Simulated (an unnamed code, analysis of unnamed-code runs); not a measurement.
# Charge state 0 of O_i (6-fold void) in Na2MoO4 (Fd-3m), part 2 of 2

Wanted: the geometry of O_i (6-fold void) at charge 0 in Na2MoO4 (Fd-3m), and the states that it brings. We take a cell of 56 host atoms with 1 O put in.

unnamed code; plane-wave PAW DFT, PBEsol; relaxation and single points of a defect supercell.

So far: The structure; Relaxing the atoms, PBEsol.

## (2) Relaxing the atoms, PBEsol (continued)

Level of this step: plane-wave PAW DFT, PBEsol; relaxation of all atoms of a defect supercell; PAW set soft_1 (unnamed code).

Step by step:

```
step  energy less that of the first step (eV)  largest force component (eV/Å)
   1                                   0.0000                          4.4190
   2                                  -2.4237                          0.9897
   3                                  -3.0285                          1.7153
   4                                  -3.6181                          1.8866
   5                                  -4.1776                          1.1943
   6                                  -4.5014                          0.8027
   7                                  -4.7002                          0.9166
   8                                  -4.9421                          1.1077
   9                                  -5.0212                          1.6108
  10                                  -5.2435                          0.4049
  11                                  -5.3078                          0.3210
  12                                  -5.3163                          0.3148
  13                                  -5.3306                          0.0379
  14                                  -5.3306                          0.0379
  15                                  -5.3314                          0.0104
  16                                  -5.3315                          0.0033
```

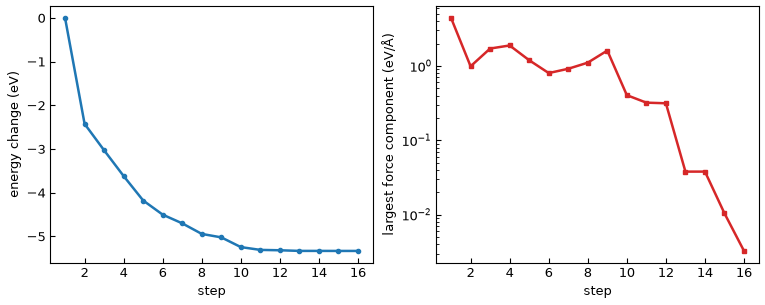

Energy and largest force along the relaxation.

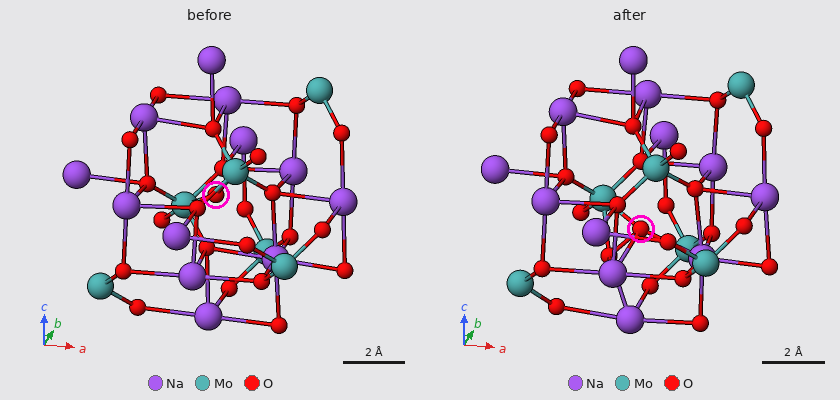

Before and after: the atoms that start within 5 Å of the centre. O57, which moves most, is ringed if it is among them.

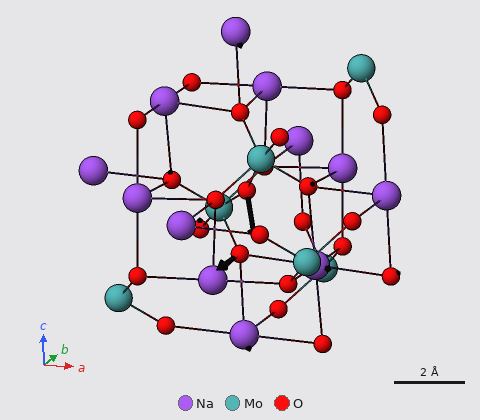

Displacements in the relaxation from the typed sites near the centre, scaled, the mean shift taken out; the longest in the cell stands for 1.34 Å.

The atoms that moved most (Å, from the sites as typed, ahead of the random displacement, the mean shift of all atoms taken out):

```
atom      dx      dy      dz  length
 O57   0.153   0.080  -1.332   1.343
 O54  -0.584  -0.032  -0.428   0.725
 Na4   0.202  -0.030  -0.027   0.206
Na14   0.066  -0.030  -0.162   0.178
 O46  -0.038   0.088   0.123   0.156
 O26  -0.083   0.088   0.078   0.144
 O42  -0.049   0.075   0.089   0.126
Mo22  -0.054   0.047   0.094   0.118
```

The largest force component ends at 0.0033 eV/Å, within the tolerance of 0.01 eV/Å. The energy fell by 5.33 eV, counted from the randomly displaced start.

Neighbours of O57 at the end:

```
atom  distance (Å)
 O54         1.489
Mo22         1.963
 Na4         2.252
 Na9         2.487
 O36         2.535
 O26         2.695
 O49         2.852
 O42         2.982
```

Among the atoms that came to bonding distance: O54–O57 1.49 Å (from 1.98).

## (3) Levels and charges at this geometry

This run also reports how far each state near the gap is spread.

Input file q0.point/input.yaml:

```yaml
crystal:
  checkpoint: "../q0.relax_smeared.run"
  host: checkpoint
basis:
  ecutwfc: 420
  xc_grid: 2
hamiltonian:
  xc: pbesol
  pseudopotentials: { kind: paw, paw: { folder: soft_1 }, xc_functional: pbe }
kpoints:
  mp_grid: { grid: [1, 1, 1] }
scf:
  occupations: { method: fermi_dirac, width: 0.01 }
  max_iter: 80
output:
  forces: true
  eigenvalues: true
  charged_corrections:
    epsilon: 2.94
    static_epsilon: 6.43
    defect_position: [0.397476, 0.625, 0.352524]
  eigenstates: { localisation: true }
  populations: true
  band_densities: [{ bands: [v1, v1] }, { bands: [c1, c1] }]
  write_density: true
  write_potential: true
  volumetric_format: npy
checkpoint:
  read: "../q0.relax_smeared.run"
  write: "../q0.point.run"
  compress: false
  write_wavefunctions: false
  write_every: 100000
```

Command:

```sh
$ dft run input.yaml --threads 4 --pin off --max-ram 11304MiB --backend cpu --events-out ev --progress --plain --runs-dir out
```

Numbers of over 12 decimals in the logs are rounded to 6 here.

The program printed:

```text
[...]
crystal.checkpoint: the structure is that of <dir>, a `relax` run, at its step 16: its result, under pbesol at a charge of 0 e; 57 atoms read, 0 with a starting moment; crystal.structure_sha256 for this input is
[...]
Crystal: 57 atoms, lattice volume = 750.087 Å³
Basis set: ecut = 420 eV, 14771 PW (Γ), exchange–correlation on 128×128×128 points (8 copies of the dense FFT grid, shifted against one another)
Bands: 284, of which v1, the nominal top of the filled ones, is band 227 counted from 1 (226 counted from 0)
Symmetry: 1 space group operations
[...]
k-points: 1
[...]
Stability of the state it starts from, as read at its close in the unpolarized treatment: not read negative (Ritz values of 1 − χ₀K, real part plus size of imaginary part, from 1.2 to 1.2, by its mixing steps under no symmetry)
[...]
SCF iter   1: F=—  HF=-81332.757687 eV  |F-HF|=—  |Δ(HF+E_count)|=         —  Δρ=1.97e-6  dr2=2.97e-8  ethr=2.07e-11  ⟨swp⟩=3.0  Hψ=432  notcnv=0
[...]
SCF iter   2: F=-81332.757687 eV  HF=-81332.757687 eV  |F-HF|=1.46e-11  |Δ(HF+E_count)|=  7.86e-10  Δρ=9.70e-7  dr2=7.87e-9  ethr=6.54e-12  ⟨swp⟩=7.0  Hψ=1473  notcnv=0
SCF 1 converged in 2 iterations: F = -81332.757687 eV  dr2 = 7.87e-9
[...]
SCF converged after 2 iterations
Free energy (F): -81332.757687 eV
[...]
Internal energy: -81332.757687 eV  (E = F + TS)
E sigma→0 (E₀):  -81332.757687 eV
Fermi energy:    6.767890 eV
[...]
--- Forces (eV/Å), atoms counted from 1 ---
  atom   1  Na    -0.00002852    -0.00014458     0.00017111
  atom   2  Na     0.00030920    -0.00003998     0.00051469
  [... 5 atoms left out ...]
  atom   8  Na    -0.00039505     0.00049949     0.00012410
  [... 11 atoms left out ...]
  atom  20  Mo     0.00050378     0.00033452     0.00068766
  [... 1 atom left out ...]
  atom  22  Mo     0.00213823     0.00007884    -0.00249012
  [... 3 atoms left out ...]
  atom  26  O      0.00028071     0.00090181     0.00021065
  [... 3 atoms left out ...]
  atom  30  O     -0.00017392     0.00023349     0.00016594
  [... 5 atoms left out ...]
  atom  36  O      0.00094309     0.00000840    -0.00012687
  [... 5 atoms left out ...]
  atom  42  O     -0.00021559    -0.00097954    -0.00010687
  [... 6 atoms left out ...]
  atom  49  O     -0.00010315    -0.00026690     0.00017961
  [... 4 atoms left out ...]
  atom  54  O      0.00187425     0.00063277     0.00306275
  [... 2 atoms left out ...]
  atom  57  O     -0.00319288    -0.00015295    -0.00187921
  max |Σ_I F_I| component: 2.25e-4 eV/Å
--- Band table (eV) ---
[...]
--- Löwdin populations: 57 sites ---
  site symbol       q [e]
     0     Na      8.2627
     1     Na      8.2640
  [... 5 atoms left out ...]
     7     Na      8.2612
  [... 11 atoms left out ...]
    19     Mo     12.4192
  [... 1 atom left out ...]
    21     Mo     12.3939
  [... 3 atoms left out ...]
    25      O      6.6827
  [... 3 atoms left out ...]
    29      O      6.7084
  [... 5 atoms left out ...]
    35      O      6.6860
  [... 5 atoms left out ...]
    41      O      6.6438
  [... 6 atoms left out ...]
    48      O      6.6991
  [... 4 atoms left out ...]
    53      O      6.4099
  [... 2 atoms left out ...]
    56      O      6.4097
  spilling = 0.004656 (of n_electrons = 454.000000)
--- Band densities, each state counted as filled ---
  window                                       electrons  max residual (eV)  cut levels
  bands: [v1, v1]                               2.000000             1.4e-9           0
  bands: [c1, c1]                               2.000000             6.0e-5           0
```

Run time: 4.2 s. Hardware: 4 threads of Arm Neoverse V1, shared host; peak memory 0.91 GiB; 15 s of CPU time.

States next to the filling edge at the first k-point, on the run's own zero (eigenstates.tsv). The participation number counts the atoms that a state is spread over, of 57; bands count from 0.

```
spin  band  energy (eV)  occupation  participation  largest share on  share
both   221        4.180        2.00           18.7               O39   0.09
both   222        4.196        2.00           22.2               O53   0.09
both   223        4.215        2.00           22.7               O33   0.09
both   224        4.219        2.00           24.6               O41   0.06
both   225        4.300        2.00            9.3               O26   0.17
both   226        5.253        2.00            3.1               O54   0.40
both   227        8.282        0.00            3.3              Mo22   0.52
both   228        8.700        0.00           17.7              Mo24   0.13
both   229        8.711        0.00           12.0              Mo18   0.18
both   230        8.743        0.00           14.1              Mo19   0.20
both   231        8.763        0.00           18.5              Mo19   0.13
```

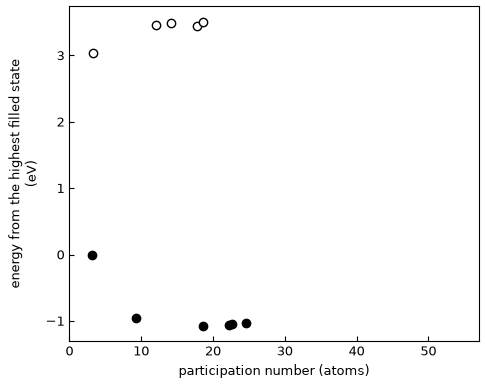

States next to the filling edge at the first k-point: energy against spread. Filled marks are occupied, open marks empty.

Under PBEsol at the zone centre alone, the highest filled state is spread over 3 of 57 atoms, and the lowest empty one, 3.03 eV above it, is spread over 3 of 57 atoms.

Löwdin populations of the atoms near the centre, and their excess over far atoms of the same element, which can also hold differences between inequivalent host sites (the log counts sites from 0):

```
atom  distance from the centre (Å)  electrons  excess
 O57                          1.35      6.410  -0.288
Mo20                          2.00     12.419  -0.003
Mo22                          2.02     12.394  -0.028
 O36                          2.06      6.686  -0.011
 O49                          2.24      6.699   0.002
 O26                          2.29      6.683  -0.015
 O30                          2.31      6.708   0.011
 O42                          2.43      6.644  -0.053
```

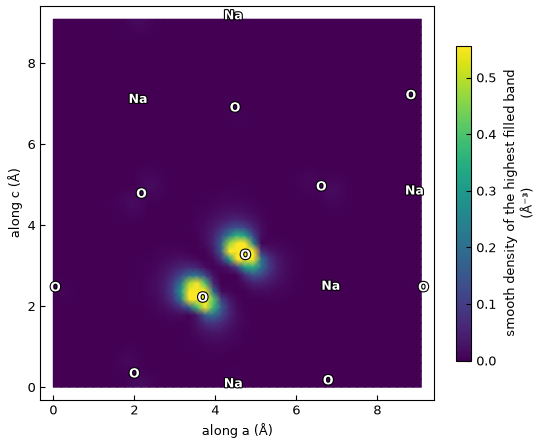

Smooth density of the highest filled band in the ac plane at fractional y = 0.625, through the centre, with atoms of Na and O within 0.45 Å of it.

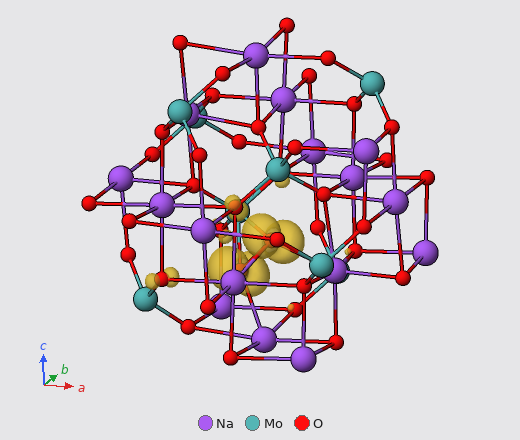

Surface of smooth density of the highest filled band = 0.066 Å⁻³, which holds about 70 % of the integral of its size. Atoms within 5.5 Å of the centre are drawn.

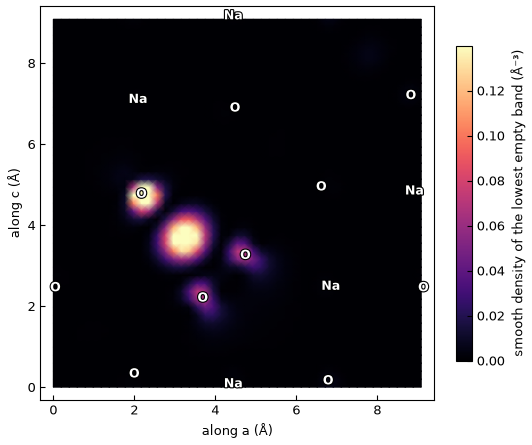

Smooth density of the lowest empty band in the ac plane at fractional y = 0.625, through the centre, with atoms of Na and O within 0.45 Å of it.

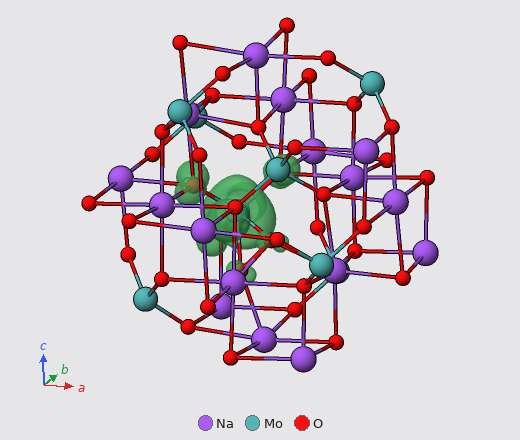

Surface of smooth density of the lowest empty band = 0.047 Å⁻³, which holds about 70 % of the integral of its size. Atoms within 5.5 Å of the centre are drawn.

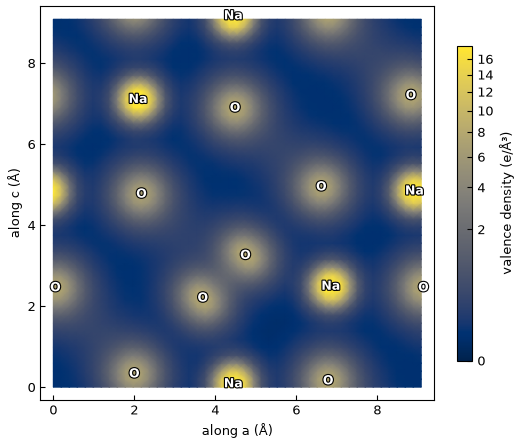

Valence density in the ac plane at fractional y = 0.625, through the centre, with atoms of Na and O within 0.45 Å of it. It is the smooth field of the valence electrons, not physical close to the nuclei. The colour scale is stretched toward low values.

From the caveats of place-levels on the PBEsol run of this state at the zone centre alone, each cut to its opening words:

- charge 0: its only k-point is the zone centre, where a defect's energies can be off by tenths of an eV or more
- charge 0: its displacements don't fall off away from the defect: farther atoms stand 0.02 Å off the host's places

## (4) Summary of results

```
charge                                                                 : 0
total moment                                                           : none, the run has no spin polarisation
energy gained in the first finished relaxation of this state as set up : 5.33 eV, from the start as set up
largest displacement from the places given at the start                : 1.34 Å
neighbours of O57                                                      : O 1.49, Mo 1.96, Na 2.25, Na 2.49, O 2.53, O 2.70 Å
highest filled state at the first k-point                              : spread over 3 of 57 atoms
lowest empty state at the first k-point                                : 3.03 eV above it, spread over 3 of 57 atoms
```

What this shows: At charge 0 the cell relaxes by 5.33 eV from its start (a figure that depends in part on that start) in its first finished relaxation; after the last one (PBEsol) atoms stand up to 1.34 Å from the places given at the start; at the first k-point the highest filled state is spread over 3 of 57 atoms and the lowest empty one lies 3.03 eV above it. place-levels (PBEsol) holds charge 0 at 0 μB (lowest) and 2 μB (1.59 eV over the lowest), and puts (+1/0) at 0.54 eV above the valence top, with a gap of 4.45 eV. The energy fell by 5.332 eV from the randomly displaced start; against the sites as typed, O57 ends farthest off, by 1.34 Å, once the mean shift is taken out. O57 ends 1.35 Å from where it was put, so the defect's name tells the start alone. Limits: sampling at the zone centre alone can move energies of charged and open-shell states by tenths of an eV or more in cells of this size; PBEsol makes the gap too small and tends to spread out bound carriers.

[Logs are printed without paths, hosts, clocks, repeated set-up lines and the standing remarks that a program may print on its own settings, such as how far it seeks lower states.]

[Hosts, paths, dates, database ids (printed as entryN), source tags and the programs' standing remarks are cut or masked in the printed files.]

[A defect's name tells the site on which it was built; relaxed atoms can leave that site.]

[For some hosts the program warned that the k-mesh of the response run may be too coarse for force constants and the static dielectric constant; such warnings are not shown here.]
